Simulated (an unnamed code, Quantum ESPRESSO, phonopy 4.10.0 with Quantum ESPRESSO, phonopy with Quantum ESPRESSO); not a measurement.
**CeAl (Pm-3m): converging finite-displacement phonons**

Aim: how the phonons of CeAl (Pm-3m) from displaced cells move with one setting.

Calculated with Quantum ESPRESSO 7.5; DFT PBEsol, scalar-relativistic, plane waves, PseudoDojo norm-conserving, 4f in core pseudopotentials (first level).

## 1. Set-up

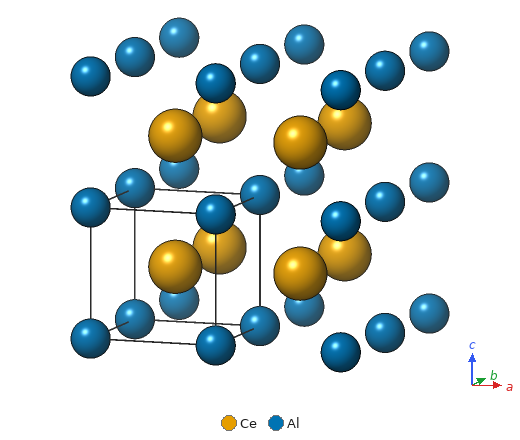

The starting structure, seen slightly off an axis (cerium orange, aluminium blue). 2×2×2 cells are drawn. Some periodic images of atoms are drawn too.

## 2. A first look

A cheap run with smearing and empty bands tells whether the crystal has a gap, which sets the smearing width and the k meshes later on.

This step: DFT PBEsol, scalar-relativistic, plane waves, norm-conserving pseudopotentials, 4f in core (unnamed code).

Contents of input.yaml:

```yaml
crystal:
  lattice:
    - [3.673359, 0.0, 0.0]
    - [0.0, 3.673359, 0.0]
    - [0.0, 0.0, 3.673359]
  atoms:
    - { symbol: Ce, position: [0.5, 0.5, 0.5] }
    - { symbol: Al, position: [0.0, 0.0, 0.0] }
kpoints:
  mp_grid: { grid: [6, 6, 6] }
hamiltonian:
  xc: pbesol
  pseudopotentials:
    kind: nc
    paw: { Ce: "pseudopotentials/pbe/nc/lanthanide_3plus/Ce.nc.paw" }
scf:
  occupations: { method: gaussian, width: 0.1 }
output:
  forces: true
  stress: true
  eigenvalues: true
```

Started as:

```console
$ dft run input.yaml --threads 2 --pin off --max-ram 5120MiB --backend cpu --events-out ev --progress --plain --runs-dir out
```

Numbers of over 12 decimals in the logs are rounded to 6 here.

What it wrote:

```text
Warning: <dir> the record states the generating functional pbe (its physics header spells it `PBE`), which answers neither for hamiltonian.xc's functional nor for the pbesol family's — results may be inconsistent (PPs are generated against a specific XC)
Engine: dft, aarch64-unknown-linux-gnu
Pseudopotentials: kind: nc
Pseudopotential: Ce, nc, valence charge 11, recommended cutoff 653.07327 eV (normal), <dir>
Pseudopotential: Al, nc, valence charge 3, recommended cutoff 544.227725 eV (normal), Al.nc.paw (PseudoDojo's, or run here from an input of PseudoDojo's: the run reads no file of this project's for it)
Functional definition: PBEsol
  exchange = pbesol_x
  correlation = pbesol_c
Crystal: 2 atoms, lattice volume = 49.567 Å³
Basis set: ecut = 653.07327 eV, 1863 PW (Γ), exchange–correlation on 64×64×64 points (8 copies of the dense FFT grid, shifted against one another)
[...]
E_xc         = -249.397321
  E_vxc        = -199.698512  (∫ρ·V_xc dr)
  E_ewald      = -826.686324
  E_smearing   = -0.002361  (= −TS)
  E_closure    = 0.000000  (closes the sum)
  Σ components = -1034.304561   (vs F -1034.304561, Δ=0.00e0)
--- Forces (eV/Å), atoms counted from 1 ---
  atom   1  Ce     0.00000000    -0.00000000     0.00000000
  atom   2  Al    -0.00000000    -0.00000000    -0.00000000
  max |Σ_I F_I| component: 4.52e-30 eV/Å
--- Stress (GPa, compression-positive) ---
        4.086465      -0.000000       0.000000
        0.000000       4.086465      -0.000000
        0.000000       0.000000       4.086465
  P = ⅓ Tr σ = 4.0865 GPa (40.865 kbar)
--- Band table (eV; the first three rows and the last of 20) ---
  k-point 0: bands = [... 3 lower, -6.3005, 3.6310, 9.4565, 9.4565, 14.1726, 14.1726, 14.1726, 14.7782]
  k-point 1: bands = [... 3 lower, -6.2783, 4.0816, 9.5314, 9.6668, 12.7661, 12.7661, 13.6249, 14.9170]
  k-point 2: bands = [... 3 lower, -6.2334, 5.2190, 8.5706, 10.1839, 11.5627, 11.5627, 14.7085, 15.2271]
  k-point 19: bands = [... 3 lower, -6.8812, 7.6371, 7.6371, 7.6371, 8.7257, 16.1033, 16.1033, 16.1033]
[key lines of the parts left out:]
SCF converged after 6 iterations
Free energy (F): -1034.304561 eV
Fermi energy:    10.640675 eV
```

The job ended after 0.69 s (2 threads of Arm Neoverse V2, shared host; peak memory 0.25 GiB; 1.1 s of CPU time).

Numbers from this step:

| Property | Result |
| --- | --- |
| pressure | 4.086 GPa |
| volume per atom | 24.78 Å³ |
| gap on the k-mesh | 0 eV |

No gap opens on this mesh, so smearing is kept; the start stands at 4.1 GPa.

## 3. The level's own cell, Quantum ESPRESSO PBEsol

A level has its own equilibrium cell, which is sought here. Plane waves with 4f in core potentials: the basis doesn't move with the atoms and converges with the cutoff.

This step: DFT PBEsol, scalar-relativistic, plane waves, PseudoDojo norm-conserving, 4f in core pseudopotentials (Quantum ESPRESSO 7.5).

Contents of relax.py:

```python
import os
import numpy as np
from ase.io import read, write
from ase.calculators.espresso import Espresso, EspressoProfile
from ase.constraints import FixSymmetry
from ase.optimize import BFGS
from ase.filters import FrechetCellFilter

def calculator(label):
    return Espresso(profile=EspressoProfile(command='mpirun -n 2 pw.x -nk 2', pseudo_dir=os.path.abspath('pseudo')), directory=label,
                    pseudopotentials={'Ce': 'Ce.upf', 'Al': 'Al.upf'}, kpts=(12, 12, 12),
                    input_data=dict(ecutwfc=50.0, ecutrho=200.0, occupations='smearing', smearing='fd', degauss=0.00735, conv_thr=1e-10,
                                    mixing_beta=0.7, electron_maxstep=200, tprnfor=True, tstress=True, input_dft='pbesol'))

atoms = read('POSCAR')
atoms.set_constraint(FixSymmetry(atoms, symprec=1e-3))
atoms.calc = calculator('relax')
opt = BFGS(FrechetCellFilter(atoms), trajectory='relax.traj')
if not opt.run(fmax=0.002, steps=80):
    raise RuntimeError('relaxation not converged')
print('cell', atoms.cell.cellpar().round(4), 'volume per atom', round(atoms.get_volume() / len(atoms), 4))
```

Contents of POSCAR:

```
Ce Al
 1.0000000000000000
     3.6733590000000000    0.0000000000000000    0.0000000000000000
     0.0000000000000000    3.6733590000000000    0.0000000000000000
     0.0000000000000000    0.0000000000000000    3.6733590000000000
 Ce  Al 
   1   1
Direct
  0.5000000000000000  0.5000000000000000  0.5000000000000000
  0.0000000000000000  0.0000000000000000  0.0000000000000000
```

Started as:

```console
$ python relax.py
```

What it wrote:

```text
[clock times left out]
Step          Energy          fmax
BFGS:    0    -1034.358831        0.576794
BFGS:    1    -1034.371545        0.450900
BFGS:    2    -1034.392210        0.019602
BFGS:    3    -1034.392253        0.000724
cell [ 3.7459  3.7459  3.7459 90.     90.     90.    ] volume per atom 26.2801
```

The steps of the relaxation:

```csv
step,energy less that of the first step (eV),volume (Å³)
1,0.0000,49.57
2,-0.0127,50.18
3,-0.0334,52.45
4,-0.0334,52.56
```

```csv
"conventional cell, symmetrised",before,after,change
a (Å),3.673,3.746,+2.0 %
b (Å),3.673,3.746,+2.0 %
c (Å),3.673,3.746,+2.0 %
volume (Å³/atom),24.78,26.28,+6.0 %
```

The relaxed structure:

```cif
data_structure
_symmetry_space_group_name_H-M 'P 1'
_symmetry_Int_Tables_number 1
_cell_length_a 3.7459
_cell_length_b 3.7459
_cell_length_c 3.7459
_cell_angle_alpha 90.000
_cell_angle_beta 90.000
_cell_angle_gamma 90.000
_cell_volume 52.56
loop_
_atom_site_label
_atom_site_type_symbol
_atom_site_fract_x
_atom_site_fract_y
_atom_site_fract_z
_atom_site_occupancy
Ce1 Ce 0.50000 0.50000 0.50000 1
Al2 Al 0.00000 0.00000 0.00000 1
```

Numbers from this step:

* volume per atom: 26.28 Å³

The cutoff is raised for this step, since the stress converges more slowly than the forces and a low one would shrink the cell.

## 4. Displaced cells, shift 0.02 Å

At the zone centre all cells move alike, so single atoms of the unit cell are moved, by 0.02 Å along the few directions that symmetry leaves unlike.

Contents of forces.py:

```python
import os
import numpy as np
from ase.io import read, write
from ase.calculators.espresso import Espresso, EspressoProfile
from glob import glob

def calculator(label):
    return Espresso(profile=EspressoProfile(command='mpirun -n 2 pw.x -nk 2', pseudo_dir=os.path.abspath('pseudo')), directory=label,
                    pseudopotentials={'Ce': 'Ce.upf', 'Al': 'Al.upf'}, kpts=(12, 12, 12),
                    input_data=dict(ecutwfc=40.0, ecutrho=160.0, occupations='smearing', smearing='fd', degauss=0.00735, conv_thr=1e-10,
                                    mixing_beta=0.7, electron_maxstep=200, tprnfor=True, tstress=False, input_dft='pbesol'))

forces = []
for name in sorted(glob('POSCAR-*')):
    atoms = read(name, format='vasp')
    atoms.calc = calculator(name.replace('POSCAR', 'disp'))
    forces.append(atoms.get_forces())
    print(name, 'energy', round(atoms.get_potential_energy(), 6), 'eV  largest force', round(float(abs(forces[-1]).max()), 5), 'eV/A', flush=True)
np.save('forces.npy', np.array(forces))
```

Contents of POSCAR:

```
Ce Al
 1.0000000000000000
     3.7458667999999999    0.0000000000000000    0.0000000000000000
     0.0000000000000000    3.7458667999999999    0.0000000000000000
     0.0000000000000000    0.0000000000000000    3.7458667999999999
 Ce  Al 
   1   1
Direct
  0.5000000000000000  0.5000000000000000  0.5000000000000000
  0.0000000000000000  0.0000000000000000  0.0000000000000000
```

Contents of displace.py:

```python
import phonopy
from phonopy.interface.calculator import read_crystal_structure, write_supercells_with_displacements

cell, info = read_crystal_structure('POSCAR', interface_mode='vasp')
ph = phonopy.Phonopy(cell, supercell_matrix=[1, 1, 1], primitive_matrix='P')
ph.generate_displacements(distance=0.02)
write_supercells_with_displacements('vasp', ph.supercell, ph.supercells_with_displacements)
ph.save('phonopy_disp.yaml')
print(len(ph.supercells_with_displacements), 'displaced supercells of', len(ph.supercell), 'atoms')
```

Started as:

```console
$ python displace.py
$ python forces.py
```

What it wrote:

```text
POSCAR-001 energy -1034.387934 eV  largest force 0.06517 eV/A
POSCAR-002 energy -1034.387934 eV  largest force 0.06517 eV/A
```

The largest force component is 0.065 eV/Å.

## 5. From forces to phonons, shift 0.02 Å

Forces over shifts give the constants, symmetry fills in the rest, and the drift of the forces is removed so that the acoustic modes vanish at Γ.

Contents of phonons.py:

```python
import numpy as np
import phonopy

ph = phonopy.load('phonopy_disp.yaml', produce_fc=False, is_nac=False)
f = np.load('forces.npy')
ph.forces = f - f.mean(axis=1, keepdims=True)
ph.produce_force_constants()
ph.symmetrize_force_constants()
ph.run_qpoints([[0, 0, 0]])
print('THz', np.round(ph.qpoints.frequencies[0], 3))
ph.set_irreps([0, 0, 0], degeneracy_tolerance=0.05)
ph.show_irreps()
```

Started as:

```console
$ python phonons.py
```

What it wrote:

```text
THz [-0.    -0.    -0.     5.933  5.933  5.933]

-------------------------------
  Irreducible representations
-------------------------------
q-point: [0. 0. 0.]
Point group: m-3m
Point group at q-point: m-3m

Original rotation matrices:

     1         2         3         4         5         6
 --------  --------  --------  --------  --------  --------
  1  0  0  -1  0  0   0 -1  0   0  1  0  -1  0  0   1  0  0
  0  1  0   0 -1  0   1  0  0  -1  0  0   0 -1  0   0  1  0
  0  0  1   0  0 -1   0  0  1   0  0 -1   0  0  1   0  0 -1

     7         8         9        10        11        12
 --------  --------  --------  --------  --------  --------
  0  1  0   0 -1  0   1  0  0  -1  0  0   0 -1  0   0  1  0
 -1  0  0   1  0  0   0 -1  0   0  1  0  -1  0  0   1  0  0
  0  0  1   0  0 -1   0  0 -1   0  0  1   0  0 -1   0  0  1

    13        14        15        16        17        18
 --------  --------  --------  --------  --------  --------
 -1  0  0   1  0  0   0  1  0   0 -1  0   0  0  1   0  0 -1
  0  1  0   0 -1  0   1  0  0  -1  0  0   1  0  0  -1  0  0
  0  0 -1   0  0  1   0  0 -1   0  0  1   0  1  0   0 -1  0

    19        20        21        22        23        24
 --------  --------  --------  --------  --------  --------
  0  0  1   0  0 -1   0  0  1   0  0 -1   0  0  1   0  0 -1
  0 -1  0   0  1  0  -1  0  0   1  0  0   0  1  0   0 -1  0
  1  0  0  -1  0  0   0 -1  0   0  1  0  -1  0  0   1  0  0

    25        26        27        28        29        30
 --------  --------  --------  --------  --------  --------
  0  0 -1   0  0  1   0  0 -1   0  0  1   0  0 -1   0  0  1
  1  0  0  -1  0  0   0 -1  0   0  1  0  -1  0  0   1  0  0
  0 -1  0   0  1  0  -1  0  0   1  0  0   0  1  0   0 -1  0

    31        32        33        34        35        36
 --------  --------  --------  --------  --------  --------
  0  0 -1   0  0  1   0  1  0   0 -1  0   1  0  0  -1  0  0
[...]
37        38        39        40        41        42
 --------  --------  --------  --------  --------  --------
[...]
43        44        45        46        47        48
 --------  --------  --------  --------  --------  --------
[...]
Transformation matrix:

 1.000  0.000  0.000
 0.000  1.000  0.000
 0.000  0.000  1.000

Rotation matrices after transformation matrix:

     E         i        C4        S4       C4^2       sgh
 --------  --------  --------  --------  --------  --------
[...]
C4        S4       C4^2       sgh       C2        sgd
 --------  --------  --------  --------  --------  --------
[...]
C4^2       sgh       C2        sgd       C3        S6
 --------  --------  --------  --------  --------  --------
[...]
C2        sgd       C3        S6        C4        S4
 --------  --------  --------  --------  --------  --------
[...]
C3        S6        C2        sgd       C3        S6
 --------  --------  --------  --------  --------  --------
[...]
C4        S4        C3        S6        C4        S4
 --------  --------  --------  --------  --------  --------
[...]
0  1  0   0 -1  0   0  0  1   0  0 -1   0  0  1   0  0 -1
  1  0  0  -1  0  0   1  0  0  -1  0  0   0 -1  0   0  1  0

    C3        S6        C2        sgd       C3        S6
 --------  --------  --------  --------  --------  --------
  0 -1  0   0  1  0  -1  0  0   1  0  0   0 -1  0   0  1  0
  0  0  1   0  0 -1   0  0  1   0  0 -1   0  0 -1   0  0  1
 -1  0  0   1  0  0   0  1  0   0 -1  0   1  0  0  -1  0  0

    C2        sgd       C3        S6        C4        S4
 --------  --------  --------  --------  --------  --------
 -1  0  0   1  0  0   0  1  0   0 -1  0   1  0  0  -1  0  0
  0  0 -1   0  0  1   0  0 -1   0  0  1   0  0 -1   0  0  1
  0 -1  0   0  1  0  -1  0  0   1  0  0   0  1  0   0 -1  0

Character table:

  1 (  -0.000): T1u
    ( 3,   0.0) ( 3, 180.0) ( 1,   0.0) ( 1, 180.0) ( 1, 180.0) ( 1,   0.0)
    ( 1,   0.0) ( 1, 180.0) ( 1, 180.0) ( 1,   0.0) ( 1, 180.0) ( 1,   0.0)
    ( 1, 180.0) ( 1,   0.0) ( 1, 180.0) ( 1,   0.0) ( 0,   0.0) ( 0,   0.0)
    ( 1, 180.0) ( 1,   0.0) ( 0,   0.0) ( 0,   0.0) ( 1,   0.0) ( 1, 180.0)
    ( 0,   0.0) ( 0,   0.0) ( 1, 180.0) ( 1,   0.0) ( 0,   0.0) ( 0,   0.0)
    ( 1,   0.0) ( 1, 180.0) ( 0,   0.0) ( 0,   0.0) ( 1,   0.0) ( 1, 180.0)
    ( 0,   0.0) ( 0,   0.0) ( 1, 180.0) ( 1,   0.0) ( 0,   0.0) ( 0,   0.0)
    ( 1, 180.0) ( 1,   0.0) ( 0,   0.0) ( 0,   0.0) ( 1,   0.0) ( 1, 180.0)

  4 (   5.933): T1u
    ( 3,   0.0) ( 3, 180.0) ( 1,   0.0) ( 1, 180.0) ( 1, 180.0) ( 1,   0.0)
    ( 1,   0.0) ( 1, 180.0) ( 1, 180.0) ( 1,   0.0) ( 1, 180.0) ( 1,   0.0)
    ( 1, 180.0) ( 1,   0.0) ( 1, 180.0) ( 1,   0.0) ( 0,   0.0) ( 0,   0.0)
    ( 1, 180.0) ( 1,   0.0) ( 0,   0.0) ( 0,   0.0) ( 1,   0.0) ( 1, 180.0)
    ( 0,   0.0) ( 0,   0.0) ( 1, 180.0) ( 1,   0.0) ( 0,   0.0) ( 0,   0.0)
    ( 1,   0.0) ( 1, 180.0) ( 0,   0.0) ( 0,   0.0) ( 1,   0.0) ( 1, 180.0)
    ( 0,   0.0) ( 0,   0.0) ( 1, 180.0) ( 1,   0.0) ( 0,   0.0) ( 0,   0.0)
    ( 1, 180.0) ( 1,   0.0) ( 0,   0.0) ( 0,   0.0) ( 1,   0.0) ( 1, 180.0)
```

Worked out from the results:

- highest optical zone-centre mode (no LO-TO term): 197.9 cm⁻¹
- lowest optical zone-centre mode: 197.9 cm⁻¹

No LO-TO term; unit eigenvectors of the mass-weighted matrix. Modes at Γ, with each element's share of the kinetic energy:

```csv
mode,frequency (cm⁻¹),symmetry,Ce %,Al %
1,0.0,T1u,84,16
2,0.0,T1u,84,16
3,0.0,T1u,84,16
4,197.9,T1u,16,84
5,197.9,T1u,16,84
6,197.9,T1u,16,84
```

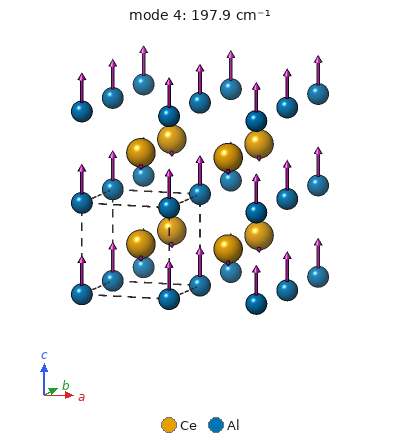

Displacement patterns of mode 4 at Γ; arrows are exaggerated. 2×2×2 cells are drawn. Some periodic images of atoms are drawn too.

The lowest optical mode at Γ lies at 198 cm⁻¹.

## 6. Forces on displaced atoms, shift 0.001 Å

A small shift can drown in the noise of the forces and a large one picks up anharmonic terms, so the shift is scanned.

forces.py is that of step 4.

POSCAR is that of step 4.

Changes to displace.py since step 4:

```diff
@@ -5,3 +5,3 @@
 ph = phonopy.Phonopy(cell, supercell_matrix=[1, 1, 1], primitive_matrix='P')
-ph.generate_displacements(distance=0.02)
+ph.generate_displacements(distance=0.001)
 write_supercells_with_displacements('vasp', ph.supercell, ph.supercells_with_displacements)
```

Started as:

```console
$ python displace.py
$ python forces.py
```

What it wrote:

```text
POSCAR-001 energy -1034.388584 eV  largest force 0.00326 eV/A
POSCAR-002 energy -1034.388584 eV  largest force 0.00326 eV/A
```

The largest force component is 0.0033 eV/Å; forces this small want a tight SCF.

## 7. From forces to phonons, shift 0.001 Å

phonons.py is that of step 5.

Started as:

```console
$ python phonons.py
```

What it wrote:

```text
THz [0.    0.    0.    5.936 5.936 5.936]

-------------------------------
  Irreducible representations
-------------------------------
q-point: [0. 0. 0.]
Point group: m-3m
Point group at q-point: m-3m

Original rotation matrices:

     1         2         3         4         5         6
 --------  --------  --------  --------  --------  --------
  1  0  0  -1  0  0   0 -1  0   0  1  0  -1  0  0   1  0  0
  0  1  0   0 -1  0   1  0  0  -1  0  0   0 -1  0   0  1  0
  0  0  1   0  0 -1   0  0  1   0  0 -1   0  0  1   0  0 -1

     7         8         9        10        11        12
 --------  --------  --------  --------  --------  --------
[...]
13        14        15        16        17        18
 --------  --------  --------  --------  --------  --------
[...]
37        38        39        40        41        42
[...]
43        44        45        46        47        48
[...]
Transformation matrix:

 1.000  0.000  0.000
 0.000  1.000  0.000
 0.000  0.000  1.000

Rotation matrices after transformation matrix:

[...]
C4        S4       C4^2       sgh       C2        sgd
[...]
C4^2       sgh       C2        sgd       C3        S6
[...]
C2        sgd       C3        S6        C4        S4
[...]
C3        S6        C2        sgd       C3        S6
[...]
C4        S4        C3        S6        C4        S4
[...]
C3        S6        C2        sgd       C3        S6
 --------  --------  --------  --------  --------  --------
[...]
C2        sgd       C3        S6        C4        S4
 --------  --------  --------  --------  --------  --------
[...]
0  0 -1   0  0  1   0  0 -1   0  0  1   0  0 -1   0  0  1
  0 -1  0   0  1  0  -1  0  0   1  0  0   0  1  0   0 -1  0

Character table:

  1 (   0.000): T1u
    ( 3,   0.0) ( 3, 180.0) ( 1,   0.0) ( 1, 180.0) ( 1, 180.0) ( 1,   0.0)
    ( 1,   0.0) ( 1, 180.0) ( 1, 180.0) ( 1,   0.0) ( 1, 180.0) ( 1,   0.0)
    ( 1, 180.0) ( 1,   0.0) ( 1, 180.0) ( 1,   0.0) ( 0,   0.0) ( 0,   0.0)
[...]
4 (   5.936): T1u
[...]
( 0,   0.0) ( 0,   0.0) ( 1, 180.0) ( 1,   0.0) ( 0,   0.0) ( 0,   0.0)
    ( 1, 180.0) ( 1,   0.0) ( 0,   0.0) ( 0,   0.0) ( 1,   0.0) ( 1, 180.0)
```

The highest optical mode goes from 197.9 cm⁻¹ in the first run to 198.0 cm⁻¹ in the same cell.

## 8. Side by side: Quantum ESPRESSO PBEsol PseudoDojo 40 (own cell), shift 0.02 A and Quantum ESPRESSO PBEsol PseudoDojo 40, shift 0.001 A

Modes are matched by rank at each shared wavevector, so modes of unlike symmetry can be paired where their order differs.

Worked out from the results:

```
root-mean-square difference : 0.1 cm⁻¹
largest difference          : 0.1 cm⁻¹
```

Mode numbers are those of the first run; the acoustic modes at Γ are left out. Frequencies side by side, by row:

```csv
q (reciprocal lattice),mode,"Quantum ESPRESSO PBEsol PseudoDojo 40 (own cell), shift 0.02 A (cm⁻¹)","Quantum ESPRESSO PBEsol PseudoDojo 40, shift 0.001 A (cm⁻¹)"
0 0 0,4,197.9,198
0 0 0,5,197.9,198
0 0 0,6,197.9,198
```

The largest difference on the solved modes is 0.10 cm⁻¹, 0.051 % of the first level's highest frequency.

## 9. Forces on displaced atoms, shift 0.005 Å

forces.py is that of step 6.

POSCAR is that of step 6.

Changes to displace.py since step 6:

```diff
@@ -5,3 +5,3 @@
 ph = phonopy.Phonopy(cell, supercell_matrix=[1, 1, 1], primitive_matrix='P')
-ph.generate_displacements(distance=0.001)
+ph.generate_displacements(distance=0.005)
 write_supercells_with_displacements('vasp', ph.supercell, ph.supercells_with_displacements)
```

Started as:

```console
$ python displace.py
$ python forces.py
```

What it wrote:

```text
POSCAR-001 energy -1034.388545 eV  largest force 0.01628 eV/A
POSCAR-002 energy -1034.388545 eV  largest force 0.01628 eV/A
```

The largest force component is 0.016 eV/Å.

[end of part 1 of 2]

[Host names and launcher messages were left out of these logs when they were recorded.]

[Logs are printed without paths, hosts, clocks, repeated set-up lines and the standing remarks that a program may print on its own settings, such as how far it seeks lower states.]

[Hosts, paths, dates, database ids (printed as entryN), source tags and the programs' standing remarks are cut or masked in the printed files.]
